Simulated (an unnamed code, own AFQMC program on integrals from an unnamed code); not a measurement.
# AlC (doublet): quantum Monte Carlo beside coupled cluster at distance Al1–C2 = 6.619 Å, 6-31G, part 2 of 3

unnamed code, Gaussian basis, and an in-house AFQMC program on its integrals; all values are calculated; 6-31G, frozen cores.

### Step 12. B2PLYP (unrestricted)

File in.yaml:

```yaml
crystal:
  periodic: [false, false, false]
  atoms:
    - {symbol: Al, position_ang: [0.000000, 0.000000, 0.000000]}
    - {symbol: C, position_ang: [0.000000, 0.000000, 6.619000]}
basis:
  gaussian: {orbitals: 6-31G}
magnetization: {spin_polarized: true, initial_magnetization: 1}
hamiltonian: {xc: {name: B2PLYP}}
correlation: {electrons: outside_noble_gas}
```

Launch:

```bash
$ dft run in.yaml --threads 1 --pin off --events-out ev --progress --plain --max-ram 8192MiB --backend cpu
```

The log of the run, cut to the lines that bear on the results:

```text
Functional definition: B2PLYP
  name "B2PLYP"
  cite "Grimme, J. Chem. Phys. 124, 034108 (2006) doi:10.1063/1.2148954"
  cite "Becke, Phys. Rev. A 38, 3098 (1988) doi:10.1103/PhysRevA.38.3098"
  cite "Lee, Yang & Parr, Phys. Rev. B 37, 785 (1988) doi:10.1103/PhysRevB.37.785"
[...]
265 factors; integrals over basis functions are off by at most 1.3e-4 eV
[...]
mean field -7619.35199791 eV, -280.0060213408 hartree, gradient 5.9e-10 eV, S^2 1.751317; 12 other end points of the search recorded, 0 dependent functions left out
6 core orbitals not correlated: weight in the atoms' cores, before any rotation towards them, 1.000 or more for the frozen orbitals, at most 0.000 for the correlated occupied ones
reference -7619.35215428 eV, -280.0060270874 hartree; 4, 3 occupied and 12, 13 virtual orbitals, 265 factors
second order -1.43271591 eV of doubles, -0.00000000 eV of singles
Total energy: -7619.73898758 eV, -280.0202429488 hartree
```

It took 9.5 s on 1 thread of AMD EPYC 7R13 (Zen 3), shared host; peak memory 1.5 GiB.

From the report: ⟨S²⟩ of the determinant 1.751 (pure doublet: 0.75). The determinant is far from a pure spin state, so its energy mixes those of several spin states (harmless only where they are near-degenerate, as at dissociation).

### Step 13. CCSDTQ on ROHF

File in.yaml:

```yaml
crystal:
  periodic: [false, false, false]
  atoms:
    - {symbol: Al, position_ang: [0.000000, 0.000000, 0.000000]}
    - {symbol: C, position_ang: [0.000000, 0.000000, 6.619000]}
basis:
  gaussian: {orbitals: 6-31G}
magnetization: {spin_polarized: false, initial_magnetization: 1}
correlation: {method: ccsdtq, electrons: outside_noble_gas}
```

Launch:

```bash
$ dft run in.yaml --threads 1 --pin off --events-out ev --progress --plain --max-ram 24576MiB --backend cuda --devices 0, --max-vram 18GiB
```

The log of the run:

```text
Functional definition: HF
  name "HF"
  cite "Fock, Z. Phys. 61, 126 (1930) doi:10.1007/BF01340294"
  parent pbe
  exchange = exact_x
  correlation = 0
423 factors; integrals over basis functions are off by at most 3.5e-8 eV
mean field evaluation 1: about -7599.1242 eV, gradient 1.3e1 eV
mean field evaluation 2: about -7599.1242 eV, gradient 1.3e1 eV
mean field evaluation 4: about -7603.7548 eV, gradient 6.8e0 eV
mean field evaluation 8: about -7604.0128 eV, gradient 5.4e-1 eV
mean field evaluation 16: about -7604.0134 eV, gradient 2.8e-6 eV
mean field evaluation 32: about -7604.0195 eV, gradient 3.6e-3 eV
mean field evaluation 64: about -7603.9323 eV, gradient 3.5e0 eV
mean field evaluation 96: about -7604.0112 eV, gradient 1.1e-4 eV
mean field evaluation 128: about -7604.0199 eV, gradient 5.1e-2 eV
mean field evaluation 160: about -7602.8792 eV, gradient 1.6e1 eV
mean field evaluation 192: about -7604.0193 eV, gradient 1.6e-2 eV
mean field evaluation 224: about -7604.0194 eV, gradient 7.6e-3 eV
mean field evaluation 256: about -7604.0332 eV, gradient 3.1e-1 eV
mean field evaluation 288: about -7603.6047 eV, gradient 7.5e0 eV
mean field evaluation 320: about -7601.1879 eV, gradient 5.0e0 eV
mean field evaluation 352: about -7602.6134 eV, gradient 1.6e1 eV
mean field evaluation 384: about -7604.0117 eV, gradient 1.1e0 eV
mean field evaluation 416: about -7604.0182 eV, gradient 3.1e-1 eV
mean field evaluation 448: about -7597.9841 eV, gradient 7.3e0 eV
mean field evaluation 480: about -7604.0112 eV, gradient 4.9e-1 eV
mean field evaluation 512: about -7604.0170 eV, gradient 5.8e-1 eV
mean field evaluation 544: about -7604.0065 eV, gradient 4.1e-2 eV
mean field evaluation 576: about -7599.4049 eV, gradient 2.5e0 eV
mean field evaluation 608: about -7598.2573 eV, gradient 4.3e-1 eV
mean field evaluation 640: about -7598.2639 eV, gradient 1.0e-2 eV
mean field evaluation 672: about -7598.5370 eV, gradient 4.3e-2 eV
mean field evaluation 704: about -7598.5258 eV, gradient 8.5e-4 eV
mean field evaluation 736: about -7604.0122 eV, gradient 1.1e0 eV
mean field evaluation 768: about -7604.0134 eV, gradient 7.6e-3 eV
mean field evaluation 800: about -7604.0112 eV, gradient 7.9e-4 eV
mean field evaluation 832: about -7604.0196 eV, gradient 5.8e-4 eV
mean field evaluation 864: about -7604.0216 eV, gradient 1.0e0 eV
mean field evaluation 896: about -7603.9980 eV, gradient 3.7e-1 eV
mean field -7604.01956266 eV, -279.4425647381 hartree, gradient 9.3e-7 eV, S^2 0.750000; 21 other end points of the search recorded, 0 dependent functions left out
[... 20 lines left out ...]
determinant -7604.01956266 eV, -279.4425647381 hartree, with singles and doubles -7606.52540221 eV, -279.5346526433 hartree
determinant -7604.01886548 eV, -279.4425391172 hartree, with singles and doubles -7606.52544975 eV, -279.5346543901 hartree
determinant -7604.01335414 eV, -279.4423365791 hartree, with singles and doubles -7606.51826561 eV, -279.5343903778 hartree
determinant -7604.01123791 eV, -279.4422588091 hartree, with singles and doubles -7606.51646298 eV, -279.5343241323 hartree
determinant -7604.00654250 eV, -279.4420862560 hartree, with singles and doubles -7606.51291023 eV, -279.5341935714 hartree
determinant -7601.80042603 eV, -279.3610129710 hartree, with singles and doubles -7606.81416917 eV, -279.5452646332 hartree
determinant -7604.01956266 eV, -279.4425647381 hartree, with singles and doubles -7606.54024439 eV, -279.5351980832 hartree
determinant -7604.01886548 eV, -279.4425391172 hartree, with singles and doubles -7606.53982141 eV, -279.5351825391 hartree
determinant -7604.01335414 eV, -279.4423365791 hartree, with singles and doubles -7606.53507217 eV, -279.5350080074 hartree
determinant -7604.01123791 eV, -279.4422588091 hartree, with singles and doubles -7606.53329860 eV, -279.5349428300 hartree
determinant -7604.00654250 eV, -279.4420862560 hartree, with singles and doubles -7606.52944400 eV, -279.5348011763 hartree
determinant -7601.80042603 eV, -279.3610129710 hartree, with singles and doubles -7608.25432160 eV, -279.5981892590 hartree
determinant -7601.28769972 eV, -279.3421706268 hartree, with singles and doubles -7606.80031485 eV, -279.5447554963 hartree
determinant -7601.28769972 eV, -279.3421706268 hartree, with singles and doubles -7608.25198674 eV, -279.5981034541 hartree
unrestricted determinant -7606.45811983 eV, -279.5321800611 hartree, S^2 1.7521
6 core orbitals not correlated: weight in the atoms' cores, before any rotation towards them, 1.000 or more for the frozen orbitals, at most 0.000 for the correlated occupied ones
[... 1 line left out ...]
second order -5.21168909 eV of doubles, -0.03248176 eV of singles
[... 299 lines left out ...]
the amplitudes didn't converge, or were refused; trying again from first-order amplitudes
[... 299 lines left out ...]
Error: not converged in 300 cycles: update norm 1.925e-4, energy change 2.380e-6 eV, smallest ratio of the change in the update to the step in singles and doubles: 7.2e-5
```

Run time: 72 s. Hardware: 1 × NVIDIA H100 80GB HBM3 with 1 thread of AMD EPYC 7R13 (Zen 3), shared host; peak host memory 1.5 GiB.

The run did not converge; it gives no energy for the table.

### Step 14. Phaseless AFQMC, first-order trial on ROHF (settings varied)

It reads the integrals that the CCSD(T) run on this determinant wrote.

Launch:

```bash
$ afqmc ham --method phaseless --trial mp1 --walkers 10 --populations 1 --least-time 40 --time-step 0.04 --steps-per-block 25 --equilibration-blocks 10 --max-blocks 60 --target-error 0.00128 --factor-cut 1e-05 --start spin_pure --seed 3255 --release-times 0.3,0.6,0.9,1.2 --release-step 0.02 --release-every 1 --taylor-order 4
```

The log of the run:

```text
orbitals 16  electrons 4 3  factors 63 of 265
reference energy -279.36101320 Eh
CCSD correlation -0.23717527 Eh in 33 cycles, weight of the determinant in the CISD state 0.2329
energy of the start -279.552581 Eh
 block  time / (1/Eh)  mean weight  energy / Eh
     1     1.000  0.9820  -279.566252
     2     2.000  0.9989  -279.578426
     3     3.000  0.9998  -279.564699
     4     4.000  1.0051  -279.570271
     5     5.000  0.9898  -279.580331
     6     6.000  1.0032  -279.570175
     7     7.000  0.9924  -279.574622
     8     8.000  0.9879  -279.580059
     9     9.000  0.9753  -279.600976
    10    10.000  0.9922  -279.576335
    11    11.000  1.0356  -279.613696
    12    12.000  0.9968  -279.579087
    13    13.000  0.9990  -279.581684
    14    14.000  0.9616  -279.570278
    15    15.000  1.0160  -279.638316
    16    16.000  0.9818  -279.623330
    17    17.000  1.0353  -279.595881
    18    18.000  0.9948  -279.590742
    19    19.000  0.9818  -279.618934
    20    20.000  1.0125  -279.574113
    21    21.000  0.9779  -279.566708
    22    22.000  1.0467  -279.539181
    23    23.000  0.9730  -279.580116
    24    24.000  0.9087  -279.568037
    25    25.000  0.9861  -279.626520
    26    26.000  0.9953  -279.542014
    27    27.000  1.0297  -279.567468
    28    28.000  0.9977  -279.560919
    29    29.000  1.0105  -279.568259
    30    30.000  1.0255  -279.546090
    31    31.000  0.9660  -279.620433
    32    32.000  1.0388  -279.589747
    33    33.000  1.0096  -279.566620
    34    34.000  0.9826  -279.577769
    35    35.000  0.9862  -279.610137
    36    36.000  1.0290  -279.571300
    37    37.000  1.0300  -279.617575
    38    38.000  0.9774  -279.636395
    39    39.000  0.9407  -279.583072
    40    40.000  0.9553  -279.612619
    41    41.000  0.8692  -279.511805
    42    42.000  0.9437  -279.540437
    43    43.000  1.0258  -279.556134
    44    44.000  1.0080  -279.512248
    45    45.000  0.9664  -279.508998
    46    46.000  1.0685  -279.562543
    47    47.000  1.0194  -279.581106
    48    48.000  1.0141  -279.569429
    49    49.000  1.0188  -279.586471
    50    50.000  1.0163  -279.556957
    51    51.000  0.9926  -279.574604
    52    52.000  1.0069  -279.527082
    53    53.000  0.9883  -279.593846
    54    54.000  0.9946  -279.541024
    55    55.000  1.0385  -279.537957
    56    56.000  0.9942  -279.570623
    57    57.000  1.0063  -279.560694
    58    58.000  1.0131  -279.552039
    59    59.000  0.9922  -279.521274
    60    60.000  1.0207  -279.605042
    61    61.000  0.9790  -279.598159
    62    62.000  1.0102  -279.562087
    63    63.000  0.9965  -279.569453
    64    64.000  0.9039  -279.536531
    65    65.000  0.9432  -279.562361
    66    66.000  1.0177  -279.534067
    67    67.000  1.0151  -279.577835
    68    68.000  0.9753  -279.533939
    69    69.000  1.0272  -279.578436
    70    70.000  1.0285  -279.588524
blocks merged  error / Eh  count
     1  0.004002  60
     2  0.004559  30
     4  0.005321  15
released: time / (1/Eh)  energy / Eh  error  mean overlap
  0.30  -279.573553  0.006865  1.0151
  0.60  -279.579274  0.006873  0.9960
  0.90  -279.575790  0.006754  1.0000
  1.20  -279.583659  0.007856  1.0006
energy -279.572621 +/- 0.004559 Eh
```

Energy -7607.5586 ± 0.1241 eV. The run doesn't count as converged. Caveats: constraint bias not in the error; error not settled; halves of the run differ; error above the target; no end.

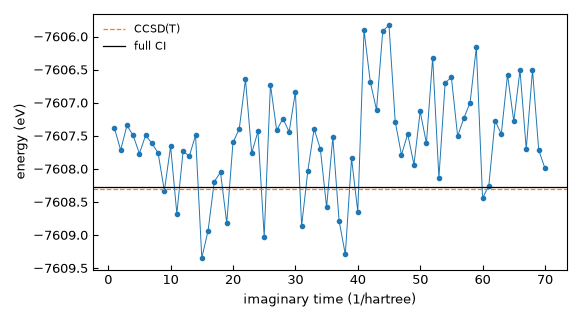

Block energies along the walk.

### Step 15. Phaseless AFQMC, CISD trial on ROHF (settings varied)

It reads the integrals that the CCSD(T) run on this determinant wrote.

Launch:

```bash
$ afqmc ham --method phaseless --trial cisd --walkers 80 --populations 1 --least-time 40 --time-step 0.02 --steps-per-block 10 --equilibration-blocks 50 --max-blocks 100 --target-error 0.00128 --factor-cut 1e-05 --start determinant --seed 6886 --release-times 0.5,1,2 --release-step 0.1 --release-every 5 --taylor-order 6
```

The log of the run:

```text
orbitals 16  electrons 4 3  factors 63 of 265
reference energy -279.36101320 Eh
CCSD correlation -0.23717527 Eh in 33 cycles, weight of the determinant in the CISD state 0.2329
energy of the start -279.598231 Eh
 block  time / (1/Eh)  mean weight  energy / Eh
     1     0.200  0.9986  -279.594171
     2     0.400  0.9991  -279.591304
     3     0.600  1.0009  -279.589775
     4     0.800  0.9969  -279.590326
     5     1.000  0.9990  -279.589185
     6     1.200  1.0012  -279.589228
     7     1.400  0.9995  -279.589002
     8     1.600  1.0000  -279.588472
     9     1.800  0.9974  -279.586641
    10     2.000  0.9993  -279.587601
    13     2.600  1.0001  -279.589313
    16     3.200  1.0002  -279.590351
    19     3.800  0.9997  -279.593163
    22     4.400  0.9978  -279.590916
    25     5.000  0.9948  -279.595039
    28     5.600  1.0037  -279.595276
    31     6.200  0.9999  -279.596595
    34     6.800  0.9967  -279.591531
    37     7.400  0.9974  -279.590987
    40     8.000  1.0012  -279.592261
    43     8.600  0.9957  -279.591687
    46     9.200  0.9987  -279.588646
    49     9.800  0.9985  -279.589005
    52    10.400  1.0003  -279.591811
    55    11.000  0.9987  -279.585991
    58    11.600  0.9993  -279.593861
    61    12.200  1.0024  -279.591695
    64    12.800  0.9988  -279.588757
    67    13.400  1.0015  -279.581504
    70    14.000  0.9989  -279.581019
    73    14.600  0.9985  -279.589667
    76    15.200  0.9992  -279.580593
    79    15.800  0.9967  -279.616694
    82    16.400  0.9986  -279.585546
    85    17.000  1.0114  -279.618694
    88    17.600  1.0008  -279.596483
    91    18.200  1.0024  -279.574579
    94    18.800  1.0038  -279.584721
    97    19.400  1.0021  -279.588493
   100    20.000  1.0069  -279.595256
   103    20.600  0.9987  -279.586602
   106    21.200  0.9998  -279.586386
   109    21.800  1.0024  -279.595425
   112    22.400  1.0017  -279.578487
   115    23.000  1.0024  -279.587495
   118    23.600  1.0042  -279.585551
   121    24.200  0.9970  -279.553461
   124    24.800  1.0029  -279.586682
   127    25.400  1.0028  -279.592300
   130    26.000  1.0008  -279.591619
   133    26.600  0.9993  -279.581423
   136    27.200  1.0043  -279.616142
   139    27.800  1.0012  -279.597483
   142    28.400  1.0027  -279.614100
   145    29.000  1.0009  -279.608263
   148    29.600  0.9804  -279.534254
blocks merged  error / Eh  count
     1  0.001526  100
     2  0.001882  50
     4  0.002551  25
     8  0.002749  12
released: time / (1/Eh)  energy / Eh  error  mean overlap
  0.50  -279.589591  0.004957  1.0037
  1.00  -279.594002  0.005322  1.0105
  2.00  -279.597678  0.006455  1.0509
energy -279.589292 +/- 0.002551 Eh
```

Hardware: 1 × NVIDIA H100 80GB HBM3 with 2 threads of AMD EPYC 7R13 (Zen 3), shared host.

Energy -7608.0122 ± 0.0694 eV. The run doesn't count as converged. Caveats: constraint bias not in the error; error not settled; error above the target; no end.

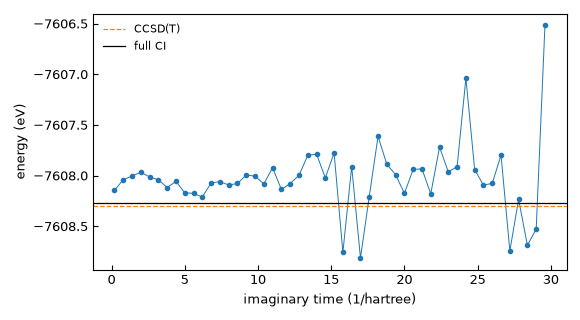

Block energies along the walk.

### Step 16. CCSD(T) on UHF

File in.yaml:

```yaml
crystal:
  periodic: [false, false, false]
  atoms:
    - {symbol: Al, position_ang: [0.000000, 0.000000, 0.000000]}
    - {symbol: C, position_ang: [0.000000, 0.000000, 6.619000]}
basis:
  gaussian: {orbitals: 6-31G}
magnetization: {spin_polarized: true, initial_magnetization: 1}
correlation: {method: ccsd_t, electrons: outside_noble_gas, hamiltonian_folder: ham}
```

Launch:

```bash
$ dft run in.yaml --threads 1 --pin off --events-out ev --progress --plain --max-ram 24576MiB --backend cuda --devices 0, --max-vram 18GiB
```

The log of the run, cut to the lines that bear on the results:

```text
Functional definition: HF
  name "HF"
  cite "Fock, Z. Phys. 61, 126 (1930) doi:10.1007/BF01340294"
  parent pbe
[...]
265 factors; integrals over basis functions are off by at most 1.3e-4 eV
[...]
mean field -7606.45811692 eV, -279.5321799544 hartree, gradient 2.0e-9 eV, S^2 1.752148; 36 other end points of the search recorded, 0 dependent functions left out
[...]
6 core orbitals not correlated: weight in the atoms' cores, before any rotation towards them, 1.000 or more for the frozen orbitals, at most 0.000 for the correlated occupied ones
reference -7606.45811692 eV, -279.5321799544 hartree; 4, 3 occupied and 12, 13 virtual orbitals, 265 factors
second order -1.09742512 eV of doubles, -0.00000000 eV of singles
cycle   1  -1.80158467 eV  change    1.2e-6 eV  update   6.9e-6
perturbative correction -0.01198621 eV, -0.0004404852 hartree
Total energy: -7608.27168781 eV, -279.5988274551 hartree
```

Wall time 25 s (1 × NVIDIA H100 80GB HBM3 with 1 thread of AMD EPYC 7R13 (Zen 3), shared host); peak host memory 1.5 GiB.

From the report: ⟨S²⟩ of the determinant 1.752 (pure doublet: 0.75); correlation -1.8136 eV; T1 0.006; largest double amplitude 0.13. The determinant is far from a pure spin state, so its energy mixes those of several spin states (harmless only where they are near-degenerate, as at dissociation).

This run also writes the integrals to the folder ham.

### Step 17. Full CI

File in.yaml:

```yaml
hamiltonian:
  integrals:
    folder: ../ham
correlation: {method: fci}
```

Launched as before.

The log of the run:

```text
Functional definition: HF
  name "HF"
  cite "Fock, Z. Phys. 61, 126 (1930) doi:10.1007/BF01340294"
  parent pbe
  exchange = exact_x
  correlation = 0
reference -7606.45811692 eV, -279.5321799544 hartree; 4, 3 occupied and 12, 13 virtual orbitals, 265 factors
state -7608.27878683 eV, -279.5990883395 hartree
Total energy: -7608.27878683 eV, -279.5990883395 hartree
```

Wall time 15 s (1 × NVIDIA H100 80GB HBM3 with 1 thread of AMD EPYC 7R13 (Zen 3), shared host); peak host memory 1.5 GiB.

From the report: 255,232 determinants.

### Step 18. CCSDT(Q) on UHF

File in.yaml:

```yaml
crystal:
  periodic: [false, false, false]
  atoms:
    - {symbol: Al, position_ang: [0.000000, 0.000000, 0.000000]}
    - {symbol: C, position_ang: [0.000000, 0.000000, 6.619000]}
basis:
  gaussian: {orbitals: 6-31G}
magnetization: {spin_polarized: true, initial_magnetization: 1}
correlation: {method: ccsdt_q, electrons: outside_noble_gas}
```

Launched as before.

The log of the run, cut to the lines that bear on the results:

```text
Functional definition: HF
  name "HF"
  cite "Fock, Z. Phys. 61, 126 (1930) doi:10.1007/BF01340294"
  parent pbe
[...]
423 factors; integrals over basis functions are off by at most 3.5e-8 eV
[...]
mean field -7606.45811983 eV, -279.5321800611 hartree, gradient 3.2e-10 eV, S^2 1.752148; 38 other end points of the search recorded, 0 dependent functions left out
[...]
reference -7606.45811983 eV, -279.5321800611 hartree; 4, 3 occupied and 12, 13 virtual orbitals, 423 factors
second order -1.09743897 eV of doubles, -0.00000000 eV of singles
cycle   1  -1.50543630 eV  change   -4.1e-1 eV  update   7.0e-2
[...]
cycle  94  -1.81903593 eV  change    1.3e-9 eV  update   4.9e-7
perturbative correction -0.00015539 eV, -0.0000057103 hartree
Total energy: -7608.27731114 eV, -279.5990341088 hartree
```

Wall time 35 s (1 × NVIDIA H100 80GB HBM3 with 1 thread of AMD EPYC 7R13 (Zen 3), shared host); peak host memory 1.5 GiB.

From the report: ⟨S²⟩ of the determinant 1.752 (pure doublet: 0.75); correlation -1.8192 eV; T1 0.006; largest double amplitude 0.13. The determinant is far from a pure spin state, so its energy mixes those of several spin states (harmless only where they are near-degenerate, as at dissociation).

### Step 19. Phaseless AFQMC, CISD trial on UHF

It reads the integrals that the CCSD(T) run on this determinant wrote.

Launch:

```bash
$ afqmc ham --method phaseless --trial cisd --walkers 4000 --populations 20 --least-time 60 --time-step 0.005 --steps-per-block 50 --equilibration-blocks 40 --max-blocks 4000 --target-error 0.00032 --factor-cut 1e-05 --start spin_pure --seed 1302 --release-times 0.24,0.51,0.99,1.62,2.4 --release-step 0.03 --release-every 3 --taylor-order 6
```

The log of the run:

```text
orbitals 16  electrons 4 3  factors 63 of 265
reference energy -279.53217995 Eh
CCSD correlation -0.06620697 Eh in 16 cycles, weight of the determinant in the CISD state 0.9238
energy of the start -279.598390 Eh
 block  time / (1/Eh)  mean weight  energy / Eh
     1     0.250  1.0000  -279.598024
     2     0.500  1.0000  -279.597944
     3     0.750  1.0000  -279.597990
     4     1.000  1.0000  -279.598077
     5     1.250  0.9998  -279.598196
     6     1.500  1.0002  -279.598241
     7     1.750  1.0000  -279.598242
     8     2.000  0.9999  -279.598457
     9     2.250  0.9999  -279.598536
    10     2.500  1.0000  -279.598605
    11     2.750  1.0000  -279.598657
    13     3.250  1.0000  -279.598805
    15     3.750  1.0001  -279.598824
    17     4.250  1.0000  -279.598736
    19     4.750  0.9999  -279.598587
    21     5.250  1.0001  -279.598794
    23     5.750  0.9999  -279.598989
    25     6.250  1.0000  -279.598888
    27     6.750  0.9999  -279.598892
    29     7.250  1.0000  -279.598918
    31     7.750  0.9999  -279.598899
    33     8.250  0.9999  -279.598744
    35     8.750  1.0001  -279.598679
    37     9.250  0.9998  -279.598831
    39     9.750  1.0001  -279.598845
    41    10.250  0.9999  -279.598888
    43    10.750  1.0001  -279.598697
    45    11.250  0.9999  -279.598693
    47    11.750  1.0000  -279.598759
    49    12.250  1.0002  -279.598848
    51    12.750  0.9999  -279.598995
    53    13.250  1.0001  -279.599099
    55    13.750  1.0001  -279.599112
    57    14.250  1.0002  -279.598894
    59    14.750  0.9998  -279.598614
    61    15.250  1.0003  -279.598756
    63    15.750  1.0000  -279.598885
    65    16.250  1.0002  -279.598904
    67    16.750  1.0002  -279.598742
    69    17.250  1.0001  -279.598910
    71    17.750  1.0000  -279.598627
    73    18.250  0.9997  -279.598692
    75    18.750  0.9999  -279.598794
    77    19.250  1.0003  -279.598574
    79    19.750  1.0001  -279.598603
    81    20.250  0.9997  -279.598714
    83    20.750  0.9997  -279.598879
    85    21.250  1.0002  -279.598635
    87    21.750  0.9999  -279.598573
    89    22.250  1.0002  -279.598587
error from the spread of 20 populations
released: time / (1/Eh)  energy / Eh  error  mean overlap
  0.24  -279.598835  0.000034  1.0000
  0.51  -279.598878  0.000029  1.0000
  0.99  -279.598882  0.000021  1.0020
  1.62  -279.598935  0.000028  1.0018
  2.40  -279.598959  0.000026  1.0047
energy -279.598764 +/- 0.000038 Eh
```

Hardware: 1 × NVIDIA H100 80GB HBM3 with 2 threads of AMD EPYC 7R13 (Zen 3), shared host.

Energy -7608.2700 ± 0.0010 eV. Caveats: constraint bias not in the error.

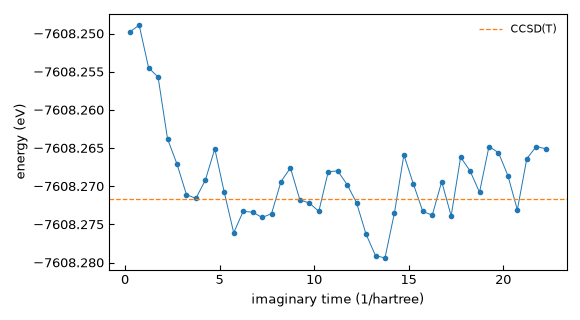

Block energies along the walk.

(Part 2 of 3 ends here.)
